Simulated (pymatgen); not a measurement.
# Which form of Li₂MnO₂F?

Li₂MnO₂F is shown here in two structures: trigonal P3̄m1 with a = 2.990 Å and c = 14.416 Å, and monoclinic Cc with a = 5.169 Å, b = 8.935 Å, c = 5.161 Å and β = 110.5°; both cells were computed by DFT. Both X-ray powder patterns were calculated from the crystal structure from 1° to 14° for Ag Kα radiation (0.5609 Å) (kinematic theory, neutral, spherical atoms, the atoms at rest). Lines under 0.5 % of the strongest are left out.

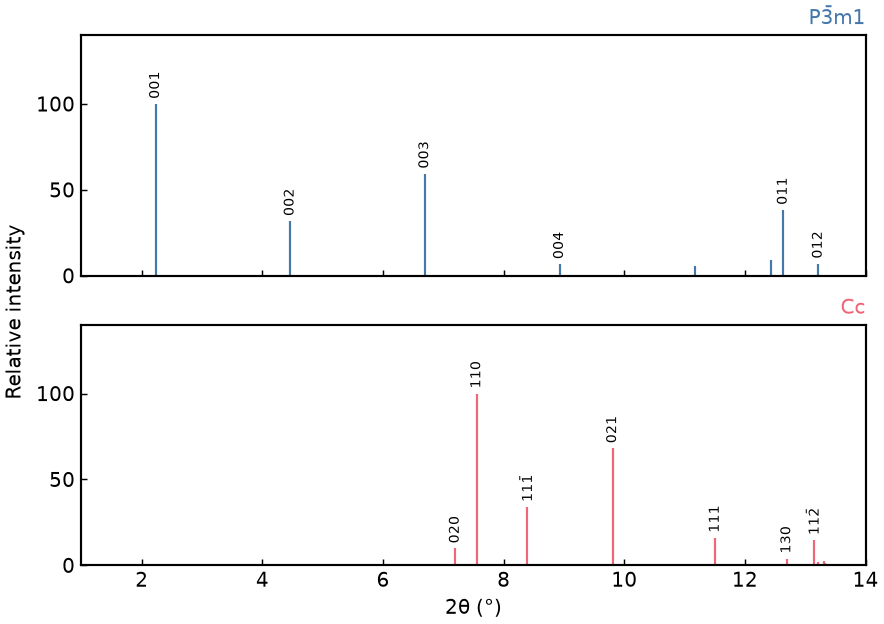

A line at 2.23° (100 %) points to P3̄m1: Cc has none within 0.6° of it. A line at 7.55° (100 %) points to Cc: P3̄m1 has none within 0.6° of it. Both take about 9.3 Å³ an atom, so the density would hardly tell them apart. The simulation doesn't tell which of the two is stable.

Run times and hardware (pymatgen, X-ray powder pattern, Li2MnO2F): 2 runs, 1.3 s each, on 1 thread of Arm Neoverse V2, shared host.
